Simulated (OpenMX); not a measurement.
Input

```
System.CurrrentDirectory             ./
System.Name                          Ti
DATA.PATH                            ./DFT_DATA13
level.of.stdout                      1
level.of.fileout                     1
Species.Number                       2
<Definition.of.Atomic.Species
  Ti  Ti7.0-s3p2d2           Ti_PBE13
  E   H7.0-s2p1              E
Definition.of.Atomic.Species>

Atoms.Number                         8
Atoms.SpeciesAndCoordinates.Unit     FRAC
<Atoms.SpeciesAndCoordinates
    1  Ti    0.6666666667    0.3333333334    0.2807411567   6.000  6.000
    2  Ti    0.3333333333    0.6666666666    0.3684446940   6.000  6.000
    3  Ti    0.6666666667    0.3333333334    0.4561482313   6.000  6.000
    4  Ti    0.3333333333    0.6666666666    0.5438517687   6.000  6.000
    5  Ti    0.6666666667    0.3333333334    0.6315553060   6.000  6.000
    6  Ti    0.3333333333    0.6666666666    0.7192588433   6.000  6.000
    7  E     0.3333333333    0.6666666666    0.8016095826   0.000  0.000
    8  E     0.6666666667    0.3333333334    0.1983904174   0.000  0.000
Atoms.SpeciesAndCoordinates>

Atoms.UnitVectors.Unit               Ang
<Atoms.UnitVectors
     2.9499978604    0.0000000000    0.0000000000
    -1.4749989302    2.5547730882    0.0000000000
     0.0000000000    0.0000000000   26.7150000000
Atoms.UnitVectors>

scf.XcType                           GGA-PBE
scf.SpinPolarization                 off
scf.ElectronicTemperature            580.226
scf.energycutoff                     400.0
scf.maxIter                          100
scf.EigenvalueSolver                 band
scf.Kgrid                            11 11 1
scf.Mixing.Type                      rmm-diisk
scf.Init.Mixing.Weight               0.05
scf.Min.Mixing.Weight                0.001
scf.Max.Mixing.Weight                0.3
scf.Mixing.History                   25
scf.Mixing.StartPulay                8
scf.criterion                        1.0e-8
MD.Type                              nomd
```

Run with:

```sh
openmx Ti.dat -nt 1 > Ti.std
```

Not relaxed (largest force 0.7 eV/Å).

Level of theory: Kohn-Sham DFT of a periodic cell, PBE, OpenMX 2013 PBE set in OpenMX.

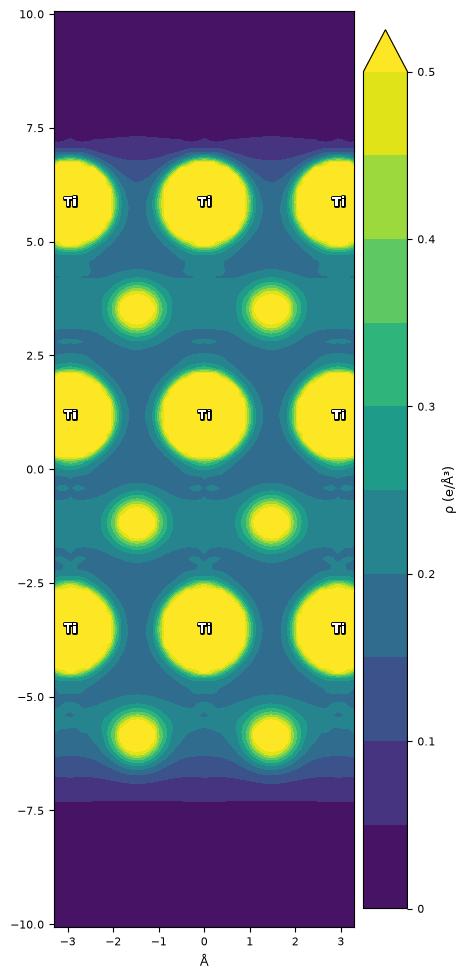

Ti (slab). Valence charge density (pseudo) on the (11̄0) plane of the calculation cell, a cut from vacuum to vacuum.

### Describe what can be read from this map.

- The section cuts through Ti sites.
- Atoms just off the plane (Ti, 0.9 Å away) can leave unmarked features too.
- Ti–Ti (2.95 Å): the density is about 0.18 e/Å³ at the midpoint.
- The density dies away to nearly zero in the vacuum.

The PBE single point behind this (6 atoms in its input) took 5.6 min of wall time on one thread of Arm Neoverse V1. The host was shared with other jobs.
